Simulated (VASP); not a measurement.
# Which axis? Three views of BaNi₂As₂

BaNi₂As₂ (space group I4/mmm, No. 139), with a = 4.158 Å and c = 11.859 Å. The picture shows the structure after relaxing cell and atoms with PBE in VASP.

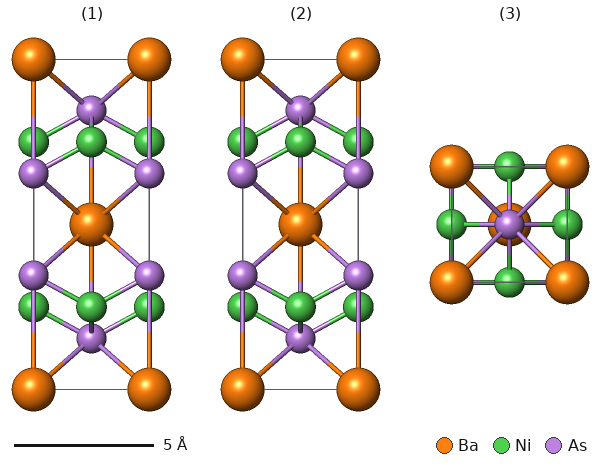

**Which panel looks down c?** Panel (3). Down c the outline of a tetragonal cell is a square, 4.16 Å on a side. The other two show rectangles of 4.16 by 11.86 Å.

Atoms that lie behind one another merge in such a view: the 27 balls drawn show at 17 places down a, 17 places down b and 9 places down c.

Run time: 2.2 min on 8 MPI ranks of Intel Xeon Platinum 8488C (Sapphire Rapids), shared host (VASP, cell relaxation, PBE, spin-polarised, BaNi2As2, 5 atoms, k-mesh 10×10×10, cutoff 450 eV).
